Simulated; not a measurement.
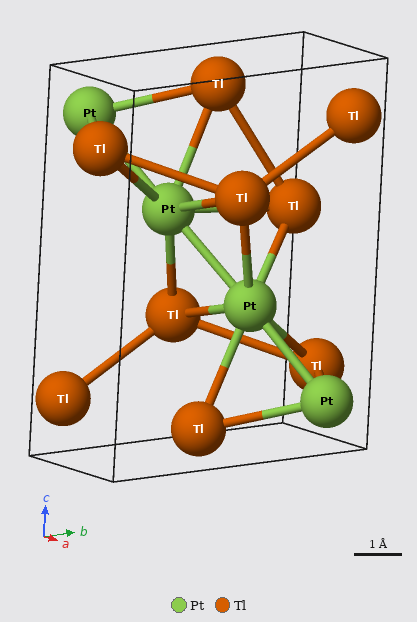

The structure as given in the input (ball-and-stick view of the reduced cell, seen slightly off an axis).

## Run report: Tl7Pt4, nudged elastic band (part 1 of 2)

System: Tl7Pt4 (defect cell, 11 atoms in the cell).
Method: DFT with PBE, PAW plane waves, no spin polarisation.

The structure derives from an entry of the Crystallography Open Database.

## The input
```yaml
crystal:
  lattice:
    - [0.0, 8.2e-07, 11.076378]
    - [3.394567, -3.3945668, 2.76909475]
    - [3.394567, 3.3945668, -2.76909475]
  atoms:
    - { symbol: Pt, position: [0.12522634, -0.00072912, 0.00132898] }
    - { symbol: Pt, position: [0.37572468, -0.00202677, 0.00204948] }
    - { symbol: Tl, position: [0.32826851, 0.50622688, 0.81977872] }
    - { symbol: Tl, position: [0.08069886, 0.17701172, 0.49727518] }
    - { symbol: Tl, position: [0.16880388, 0.49892401, 0.17849808] }
    - { symbol: Tl, position: [0.42238727, 0.81514757, 0.50603058] }
    - { symbol: Pt, position: [0.62725464, -0.00386532, -0.00672361] }
    - { symbol: Pt, position: [0.87552751, 0.00372139, 0.00350665] }
    - { symbol: Tl, position: [0.83197607, 0.50385458, 0.82324936] }
    - { symbol: Tl, position: [0.66913239, 0.49675631, 0.18366453] }
    - { symbol: Tl, position: [0.91649412, 0.82299023, 0.5004465] }
kpoints:
  mp_grid: { grid: [2, 3, 3] }
magnetization:
  spin_polarized: false
scf:
  occupations: { method: gaussian, width: 0.1 }
hamiltonian:
  pseudopotentials: { kind: paw }
  xc: pbe
basis:
  ecutwfc: 420
neb:
  images: 3
  relax_end_points: true
  climbing: true
  f_tol: 0.1
  max_iterations: 40
  order_check: false
  final_atoms:
    - { symbol: Pt, position: [0.12522634, -0.00072912, 0.00132898] }
    - { symbol: Pt, position: [0.37572468, -0.00202677, 0.00204948] }
    - { symbol: Tl, position: [0.32826851, 0.50622688, 0.81977872] }
    - { symbol: Tl, position: [0.08069886, 0.17701172, 0.49727518] }
    - { symbol: Tl, position: [0.16880388, 0.49892401, 0.17849808] }
    - { symbol: Tl, position: [0.42238727, 0.81514757, 0.50603058] }
    - { symbol: Pt, position: [0.62725464, -0.00386532, -0.00672361] }
    - { symbol: Pt, position: [0.87552751, 0.00372139, 0.00350665] }
    - { symbol: Tl, position: [0.83197607, 0.50385458, 0.82324936] }
    - { symbol: Tl, position: [0.66913239, 0.49675631, 0.18366453] }
    - { symbol: Tl, position: [0.57875932, 1.17987125, 0.50202446] }
```

Hardware: 4 threads of Intel Xeon (Sapphire Rapids), 64 GiB of memory available, shared host.

Launched with:
```bash
dft run input.yaml --threads 4 --pin off --max-ram 8192MiB --backend cpu --events-out ev --progress --plain --runs-dir out
```

## Log
```
Warning: neb: disabling space-group detection — the band's intermediate images generally break the endpoint symmetry, so no spatial operation reduces the k-mesh or symmetrises the density, except that a semilocal band can use its path's symmetry ahead of convergence; time reversal is kept, so that k and −k are solved as one point where they differ and the mesh holds both, and exact exchange and, on two spinor components, a DFT+U term hold to it where the run has them: on two components no moment then forms, and a state that bears one, which a typed moment (crystal.atoms[].spin; refused beside efield: under a hybrid functional) reaches, can lie lower, under hf by electronvolts; crystal.symmetry.detect: false (a key that needs symmetry detection or time reversal refuses this as the deck is read) with time_reversal: false beside it drops time reversal too
Engine: dft, x86_64-unknown-linux-gnu
Pseudopotentials: kind: paw
Pseudopotential: Pt, paw, valence charge 18, recommended cutoff 420 eV (normal), Pt.paw
Pseudopotential: Tl, paw, valence charge 13, recommended cutoff 420 eV (normal), Tl.paw
Functional definition: PBE
  parameter kappa = 0.804
  parameter beta = 0.06672455060314922
  exchange = pbe_x(kappa = kappa, mu = beta*pi^2/3)
  correlation = pbe_c(beta = beta)
parallel-image band execution: 3 concurrent image workers
NEB image 0
Crystal: 11 atoms, lattice volume = 255.268 Å³
Basis set: ecut = 420 eV, 5017 PW (Γ), exchange–correlation on 150×80×80 points (8 copies of the dense FFT grid, shifted against one another)
Bands: 98, of which v1, the nominal top of the filled ones, is band 82 counted from 1 (81 counted from 0)
Symmetry: 1 space group operations
k-points: 10 of 18 (time reversal used)
Non-local potential: Pt, projectors of the file, l = 0: 3, l = 1: 2, l = 2: 2, l = 3: 1
Non-local potential: Tl, projectors of the file, l = 0: 2, l = 1: 2, l = 2: 2, l = 3: 1
PAW form: soft (Blöchl's): semilocal exchange-correlation on the pseudo side does not see the compensation charge
PAW one-centre angular grid: Pt, 590 points (default); XC on 64 Gauss nodes
PAW one-centre angular grid: Tl, 590 points (default); XC on 64 Gauss nodes
Initial density: superposition of atomic densities (neutral atoms: chi_scale 0, normalization atom), corrected by the library's trained network
Initial wavefunctions: pseudopotential atomic-orbital guess
Functional: x = pbe(κ = 0.804, μ = 0.2195149727645171), c = pbe(β = 0.06672455060314922)
SCF iter   1: F=—  HF=-130200.986228 eV  |F-HF|=—  |Δ(HF+E_count)|=         —  Δρ=4.62e-3  dr2=3.32e-2  ethr=1.77e-3  ⟨swp⟩=5.8  Hψ=3462  notcnv=0  defer=3
preconditioner: auto → LDOS  [insulator: Δε(μ)=0.112 eV  Ē_g=11.402 eV  σ=0.100 eV  W_gap=0.57  n_scr=68 (ndim 8)  ℏωp=26.6 eV  f_vac=0.038  D(μ)=3.20/eV (n_scr^D=20)  ε∞_Penn≈6.4  β→1.0]
SCF iter   2: F=—  HF=-130200.987678 eV  |F-HF|=—  |Δ(HF+E_count)|=   1.45e-3  Δρ=2.12e-3  dr2=1.38e-2  ethr=2.03e-5  ⟨swp⟩=2.0  Hψ=1906  notcnv=0  defer=13
SCF iter   3: F=—  HF=-130200.984380 eV  |F-HF|=—  |Δ(HF+E_count)|=   3.30e-3  Δρ=6.67e-4  dr2=1.77e-3  ethr=8.44e-6  ⟨swp⟩=2.0  Hψ=1673  notcnv=0  defer=13
SCF iter   4: F=—  HF=-130200.984075 eV  |F-HF|=—  |Δ(HF+E_count)|=   3.05e-4  Δρ=1.26e-4  dr2=4.01e-5  ethr=1.09e-6  ⟨swp⟩=3.0  Hψ=1766  notcnv=0  defer=13
SCF iter   5: F=—  HF=-130200.984164 eV  |F-HF|=—  |Δ(HF+E_count)|=   8.86e-5  Δρ=4.21e-5  dr2=7.04e-6  ethr=2.46e-8  ⟨swp⟩=2.0  Hψ=1669  notcnv=0  defer=13
SCF iter   6: F=—  HF=-130200.984164 eV  |F-HF|=—  |Δ(HF+E_count)|=   5.88e-7  Δρ=1.53e-5  dr2=7.25e-7  ethr=4.32e-9  ⟨swp⟩=2.0  Hψ=1639  notcnv=0  defer=13
SCF iter   7: F=—  HF=-130200.984164 eV  |F-HF|=—  |Δ(HF+E_count)|=   2.69e-7  Δρ=5.40e-6  dr2=1.06e-7  ethr=6.13e-11  ⟨swp⟩=4.1  Hψ=3314  notcnv=0
SCF iter   8: F=-130200.984164 eV  HF=-130200.984164 eV  |F-HF|=4.50e-9  |Δ(HF+E_count)|=   1.62e-8  Δρ=1.53e-6  dr2=6.82e-9  ethr=6.13e-11  ⟨swp⟩=4.0  Hψ=3020  notcnv=0
SCF 1 converged in 8 iterations: F = -130200.984164 eV  dr2 = 6.82e-9
  greatest PAW one-centre occupation: 1.000 electrons in one spin orbital (limit 2), on the Pt atom at site 0 (counted from 0), in its partial waves of l = 0
NSCF: frozen V_eff on 10 k-points
NEB image 4
SCF iter   1: F=—  HF=-130200.983460 eV  |F-HF|=—  |Δ(HF+E_count)|=         —  Δρ=4.60e-3  dr2=3.31e-2  ethr=1.77e-3  ⟨swp⟩=5.9  Hψ=3478  notcnv=0  defer=2
preconditioner: auto → LDOS  [insulator: Δε(μ)=0.106 eV  Ē_g=11.407 eV  σ=0.100 eV  W_gap=0.55  n_scr=68 (ndim 8)  ℏωp=26.6 eV  f_vac=0.039  D(μ)=3.63/eV (n_scr^D=20)  ε∞_Penn≈6.4  β→1.0]
SCF iter   2: F=—  HF=-130200.984469 eV  |F-HF|=—  |Δ(HF+E_count)|=   1.01e-3  Δρ=2.05e-3  dr2=1.19e-2  ethr=2.03e-5  ⟨swp⟩=2.0  Hψ=1906  notcnv=0  defer=11
SCF iter   3: F=—  HF=-130200.981418 eV  |F-HF|=—  |Δ(HF+E_count)|=   3.05e-3  Δρ=6.02e-4  dr2=1.37e-3  ethr=7.30e-6  ⟨swp⟩=2.0  Hψ=1676  notcnv=0  defer=11
SCF iter   4: F=—  HF=-130200.981190 eV  |F-HF|=—  |Δ(HF+E_count)|=   2.28e-4  Δρ=1.22e-4  dr2=4.34e-5  ethr=8.42e-7  ⟨swp⟩=2.0  Hψ=1657  notcnv=0  defer=11
SCF iter   5: F=—  HF=-130200.981272 eV  |F-HF|=—  |Δ(HF+E_count)|=   8.19e-5  Δρ=4.07e-5  dr2=6.74e-6  ethr=2.66e-8  ⟨swp⟩=2.0  Hψ=1668  notcnv=0  defer=11
SCF iter   6: F=—  HF=-130200.981272 eV  |F-HF|=—  |Δ(HF+E_count)|=   6.11e-7  Δρ=1.54e-5  dr2=8.52e-7  ethr=4.13e-9  ⟨swp⟩=2.0  Hψ=1586  notcnv=0  defer=11
SCF iter   7: F=—  HF=-130200.981273 eV  |F-HF|=—  |Δ(HF+E_count)|=   1.84e-7  Δρ=5.17e-6  dr2=1.01e-7  ethr=6.13e-11  ⟨swp⟩=3.0  Hψ=3901  notcnv=0
SCF iter   8: F=-130200.981273 eV  HF=-130200.981273 eV  |F-HF|=4.67e-9  |Δ(HF+E_count)|=   1.32e-8  Δρ=1.64e-6  dr2=7.92e-9  ethr=6.13e-11  ⟨swp⟩=4.0  Hψ=3036  notcnv=0
SCF 2 converged in 8 iterations: F = -130200.981273 eV  dr2 = 7.92e-9
[... from here on the iterations of each SCF are left out, up to the last one ...]
NSCF: frozen V_eff on 10 k-points
NEB end point (image 0): max|allowed force component| = 5.639e-1 eV/Å (the criterion of neb.relax_end_points is 2.000e-2)
NEB end point (image 4): max|allowed force component| = 5.933e-1 eV/Å (the criterion of neb.relax_end_points is 2.000e-2)
NEB image 0, for its relaxation
Initial density: handed on by an earlier stage of this run
Initial wavefunctions: those handed on with the density
preconditioner: auto → LDOS  [insulator: Δε(μ)=0.113 eV  Ē_g=11.402 eV  σ=0.100 eV  W_gap=0.57  n_scr=68 (ndim 8)  ℏωp=26.6 eV  f_vac=0.040  D(μ)=3.43/eV (n_scr^D=20)  ε∞_Penn≈6.4  β→1.0]
SCF 3 converged in 2 iterations: F = -130200.984164 eV  dr2 = 5.49e-9
NEB image 0, for its relaxation
preconditioner: auto → LDOS  [metal: Δε(μ)=0.075 eV  Ē_g=11.401 eV  σ=0.100 eV  W_gap=0.36  n_scr=68 (ndim 8)  ℏωp=26.6 eV  f_vac=0.032  D(μ)=5.68/eV (n_scr^D=38)  β→1.0]
SCF 4 converged in 9 iterations: F = -130201.116909 eV  dr2 = 9.83e-9
NEB image 0, for its relaxation
preconditioner: auto → LDOS  [metal: Δε(μ)=0.043 eV  Ē_g=11.395 eV  σ=0.100 eV  W_gap=0.23  n_scr=68 (ndim 8)  ℏωp=26.6 eV  f_vac=0.035  D(μ)=5.24/eV (n_scr^D=30)  β→1.0]
SCF 5 converged in 7 iterations: F = -130201.166871 eV  dr2 = 9.38e-8
NEB image 0, for its relaxation
preconditioner: auto → LDOS  [metal: Δε(μ)=0.130 eV  Ē_g=11.402 eV  σ=0.100 eV  W_gap=0.49  n_scr=68 (ndim 8)  ℏωp=26.6 eV  f_vac=0.035  D(μ)=4.87/eV (n_scr^D=30)  β→1.0]
SCF 6 converged in 7 iterations: F = -130201.174707 eV  dr2 = 4.14e-8
NEB image 0, for its relaxation
preconditioner: auto → LDOS  [metal: Δε(μ)=0.125 eV  Ē_g=11.403 eV  σ=0.100 eV  W_gap=0.47  n_scr=68 (ndim 8)  ℏωp=26.6 eV  f_vac=0.035  D(μ)=4.92/eV (n_scr^D=30)  β→1.0]
SCF 7 converged in 6 iterations: F = -130201.175479 eV  dr2 = 4.25e-8
NEB image 0
preconditioner: auto → LDOS  [metal: Δε(μ)=0.126 eV  Ē_g=11.403 eV  σ=0.100 eV  W_gap=0.48  n_scr=68 (ndim 8)  ℏωp=26.6 eV  f_vac=0.035  D(μ)=4.90/eV (n_scr^D=30)  β→1.0]
SCF 8 converged in 2 iterations: F = -130201.175479 eV  dr2 = 5.88e-8
NSCF: frozen V_eff on 10 k-points
NEB end point (image 0): relaxed in 31 SCF iterations, 0.191315 eV lower, largest move of an atom 0.196 Å; not tested for a saddle point
NEB image 4, for its relaxation
preconditioner: auto → LDOS  [insulator: Δε(μ)=0.108 eV  Ē_g=11.406 eV  σ=0.100 eV  W_gap=0.55  n_scr=68 (ndim 8)  ℏωp=26.6 eV  f_vac=0.040  D(μ)=3.87/eV (n_scr^D=20)  ε∞_Penn≈6.4  β→1.0]
SCF 9 converged in 2 iterations: F = -130200.981273 eV  dr2 = 6.12e-9
NEB image 4, for its relaxation
preconditioner: auto → LDOS  [metal: Δε(μ)=0.111 eV  Ē_g=11.403 eV  σ=0.100 eV  W_gap=0.49  n_scr=68 (ndim 8)  ℏωp=26.6 eV  f_vac=0.033  D(μ)=5.12/eV (n_scr^D=30)  β→1.0]
SCF 10 converged in 8 iterations: F = -130201.144095 eV  dr2 = 8.35e-8
NEB image 4, for its relaxation
preconditioner: auto → LDOS  [metal: Δε(μ)=0.087 eV  Ē_g=11.407 eV  σ=0.100 eV  W_gap=0.41  n_scr=68 (ndim 8)  ℏωp=26.6 eV  f_vac=0.035  D(μ)=5.84/eV (n_scr^D=38)  β→1.0]
SCF 11 converged in 8 iterations: F = -130201.146918 eV  dr2 = 4.97e-8
NEB image 4, for its relaxation
preconditioner: auto → LDOS  [metal: Δε(μ)=0.125 eV  Ē_g=11.405 eV  σ=0.100 eV  W_gap=0.49  n_scr=68 (ndim 8)  ℏωp=26.6 eV  f_vac=0.035  D(μ)=4.88/eV (n_scr^D=30)  β→1.0]
SCF 12 converged in 8 iterations: F = -130201.175008 eV  dr2 = 2.07e-8
NEB image 4, for its relaxation
preconditioner: auto → LDOS  [metal: Δε(μ)=0.125 eV  Ē_g=11.404 eV  σ=0.100 eV  W_gap=0.47  n_scr=68 (ndim 8)  ℏωp=26.6 eV  f_vac=0.035  D(μ)=4.89/eV (n_scr^D=30)  β→1.0]
SCF 13 converged in 5 iterations: F = -130201.175459 eV  dr2 = 6.30e-8
NEB image 4
preconditioner: auto → LDOS  [metal: Δε(μ)=0.125 eV  Ē_g=11.404 eV  σ=0.100 eV  W_gap=0.47  n_scr=68 (ndim 8)  ℏωp=26.6 eV  f_vac=0.035  D(μ)=4.90/eV (n_scr^D=30)  β→1.0]
SCF 14 converged in 2 iterations: F = -130201.175459 eV  dr2 = 5.22e-8
NSCF: frozen V_eff on 10 k-points
NEB end point (image 4): relaxed in 31 SCF iterations, 0.194187 eV lower, largest move of an atom 0.248 Å; not tested for a saddle point
NEB image 1
preconditioner: auto → LDOS  [metal: Δε(μ)=0.091 eV  Ē_g=11.383 eV  σ=0.100 eV  W_gap=0.48  n_scr=68 (ndim 8)  ℏωp=26.6 eV  f_vac=0.024  D(μ)=7.82/eV (n_scr^D=42)  β→1.0]
SCF 15 converged in 8 iterations: F = -130200.681482 eV  dr2 = 2.93e-8
NEB image 2
preconditioner: auto → LDOS  [metal: Δε(μ)=0.082 eV  Ē_g=11.407 eV  σ=0.100 eV  W_gap=0.43  n_scr=68 (ndim 8)  ℏωp=26.6 eV  f_vac=0.021  D(μ)=7.31/eV (n_scr^D=42)  β→1.0]
SCF 16 converged in 8 iterations: F = -130200.194594 eV  dr2 = 2.49e-8
NEB image 3
preconditioner: auto → LDOS  [metal: Δε(μ)=0.091 eV  Ē_g=11.383 eV  σ=0.100 eV  W_gap=0.48  n_scr=68 (ndim 8)  ℏωp=26.6 eV  f_vac=0.025  D(μ)=7.80/eV (n_scr^D=42)  β→1.0]
SCF 17 converged in 8 iterations: F = -130200.682133 eV  dr2 = 2.97e-8
NEB iter   1: max|band force component| = 1.682e0 eV/Å  barrier→ = 0.9809 eV  barrier← = 0.9809 eV  Δτ_max = 0.2000 Å  (44 SCF iters)
NEB image 1
preconditioner: auto → LDOS  [metal: Δε(μ)=0.040 eV  Ē_g=11.371 eV  σ=0.100 eV  W_gap=0.21  n_scr=68 (ndim 8)  ℏωp=26.6 eV  f_vac=0.025  D(μ)=6.75/eV (n_scr^D=38)  β→1.0]
SCF 18 converged in 9 iterations: F = -130200.932364 eV  dr2 = 1.71e-8
NEB image 2
preconditioner: auto → LDOS  [metal: Δε(μ)=0.079 eV  Ē_g=11.349 eV  σ=0.100 eV  W_gap=0.41  n_scr=68 (ndim 8)  ℏωp=26.6 eV  f_vac=0.017  D(μ)=7.37/eV (n_scr^D=42)  β→1.0]
SCF 19 converged in 9 iterations: F = -130200.673119 eV  dr2 = 1.33e-8
NEB image 3
preconditioner: auto → LDOS  [metal: Δε(μ)=0.040 eV  Ē_g=11.371 eV  σ=0.100 eV  W_gap=0.21  n_scr=68 (ndim 8)  ℏωp=26.6 eV  f_vac=0.025  D(μ)=6.77/eV (n_scr^D=38)  β→1.0]
SCF 20 converged in 9 iterations: F = -130200.932280 eV  dr2 = 1.68e-8
NEB iter   2: max|band force component| = 1.795e-1 eV/Å  barrier→ = 0.5024 eV  barrier← = 0.5023 eV  CI = image 2  Δτ_max = 0.0564 Å  (27 SCF iters)
[... from here on the SCF iterations and repeated set-up lines of each step are left out, up to the last step ...]
NEB image 1
SCF 21 converged in 7 iterations: F = -130200.944984 eV  dr2 = 4.78e-8
NEB image 2
SCF 22 converged in 8 iterations: F = -130200.704890 eV  dr2 = 1.73e-8
NEB image 3
SCF 23 converged in 7 iterations: F = -130200.944957 eV  dr2 = 4.86e-8
NEB iter   3: max|band force component| = 1.265e-1 eV/Å  barrier→ = 0.4706 eV  barrier← = 0.4706 eV  CI = image 2  Δτ_max = 0.1152 Å  (22 SCF iters)
NEB image 1
SCF 24 converged in 7 iterations: F = -130200.949716 eV  dr2 = 6.11e-8
NEB image 2
SCF 25 converged in 8 iterations: F = -130200.716472 eV  dr2 = 4.42e-8
NEB image 3
SCF 26 converged in 7 iterations: F = -130200.949764 eV  dr2 = 6.30e-8
NEB iter   4: max|band force component| = 9.033e-2 eV/Å  barrier→ = 0.4590 eV  barrier← = 0.4590 eV  CI = image 2  Δτ_max = 0.0330 Å  (22 SCF iters)
NEB image 2
iter 1 solved again at ethr=3.76e-6 eV; its pass at ethr=3.10e-3 eV (dr2=6.13e-3 eV) is discarded
SCF iter   1: F=—  HF=-130200.723737 eV  |F-HF|=—  |Δ(HF+E_count)|=         —  Δρ=1.63e-3  dr2=6.57e-3  ethr=3.76e-6  ⟨swp⟩=2.0  Hψ=3555  notcnv=0
preconditioner: auto → LDOS  [metal: Δε(μ)=0.075 eV  Ē_g=11.326 eV  σ=0.100 eV  W_gap=0.37  n_scr=68 (ndim 8)  ℏωp=26.6 eV  f_vac=0.011  D(μ)=4.32/eV (n_scr^D=20)  β→1.0]
SCF iter   2: F=—  HF=-130200.724096 eV  |F-HF|=—  |Δ(HF+E_count)|=   3.59e-4  Δρ=1.33e-3  dr2=7.98e-3  ethr=3.76e-6  ⟨swp⟩=2.0  Hψ=1759  notcnv=0
SCF iter   3: F=—  HF=-130200.721658 eV  |F-HF|=—  |Δ(HF+E_count)|=   2.44e-3  Δρ=1.48e-4  dr2=5.55e-5  ethr=3.76e-6  ⟨swp⟩=2.0  Hψ=1632  notcnv=0
SCF iter   4: F=—  HF=-130200.721710 eV  |F-HF|=—  |Δ(HF+E_count)|=   5.21e-5  Δρ=7.17e-5  dr2=2.91e-5  ethr=3.40e-8  ⟨swp⟩=2.0  Hψ=1763  notcnv=0
SCF iter   5: F=—  HF=-130200.721704 eV  |F-HF|=—  |Δ(HF+E_count)|=   6.18e-6  Δρ=2.02e-5  dr2=1.66e-6  ethr=1.78e-8  ⟨swp⟩=3.0  Hψ=1785  notcnv=0
SCF iter   6: F=—  HF=-130200.721704 eV  |F-HF|=—  |Δ(HF+E_count)|=   1.71e-7  Δρ=9.64e-6  dr2=3.91e-7  ethr=1.02e-9  ⟨swp⟩=2.0  Hψ=1512  notcnv=0
SCF iter   7: F=-130200.721704 eV  HF=-130200.721704 eV  |F-HF|=4.55e-9  |Δ(HF+E_count)|=   4.57e-8  Δρ=2.67e-6  dr2=1.66e-8  ethr=6.13e-11  ⟨swp⟩=4.0  Hψ=2954  notcnv=0
SCF 27 converged in 7 iterations: F = -130200.721704 eV  dr2 = 1.66e-8
NEB image 1
NSCF: frozen V_eff on 10 k-points
NEB image 3
NSCF: frozen V_eff on 10 k-points
NEB image 2
NSCF: frozen V_eff on 10 k-points
the band table was solved once a step of the walk had ended and its energy, with any forces and stress, was formed, with the checks that follow a solve (3431 applications of the Hamiltonian). They found nothing against the state; the energy, forces and stress were not computed again (output.eigenvalues in the input reference)
NEB iter   5: max|band force component| = 3.837e-2 eV/Å  barrier→ = 0.4538 eV  barrier← = 0.4538 eV  CI = image 2  Δτ_max = 0.0000 Å  (7 SCF iters)
```

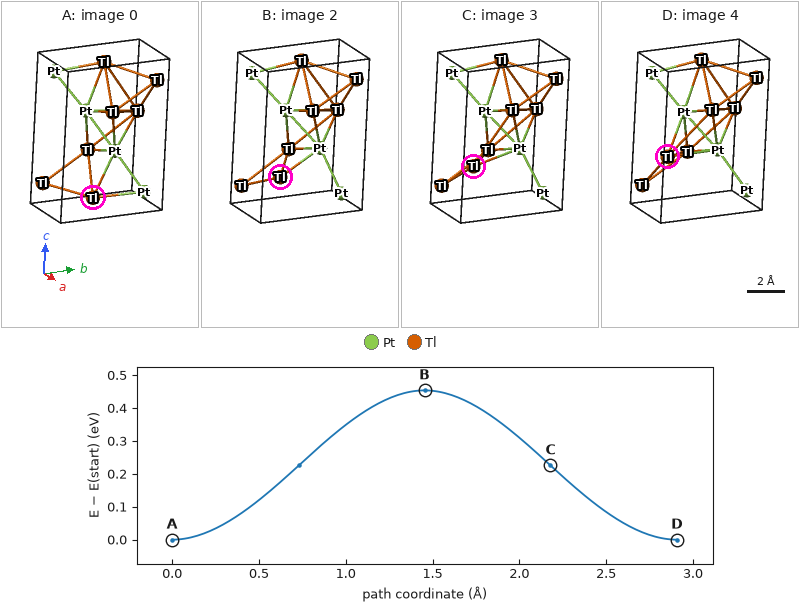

Images of the last band (counted from 0; ball-and-stick, reduced simulation cell, seen slightly off an axis), with the moving atom and its periodic copies ringed, above the energy along the path; the line is a cubic interpolation that uses the forces. The highest image is number 2, 0.454 eV above the start and 0.454 eV above the end (the climbing image); start and end have the same energy. The path is 2.91 Å long, and Tl11 moves most (2.82 Å). The band converged in 5 iterations.

Cost: the run behind this (11 atoms in its input) needed 1.8 min of wall time on 4 threads of Intel Xeon Platinum 8488C (Sapphire Rapids). The machine was shared with other jobs. The program was a development build.
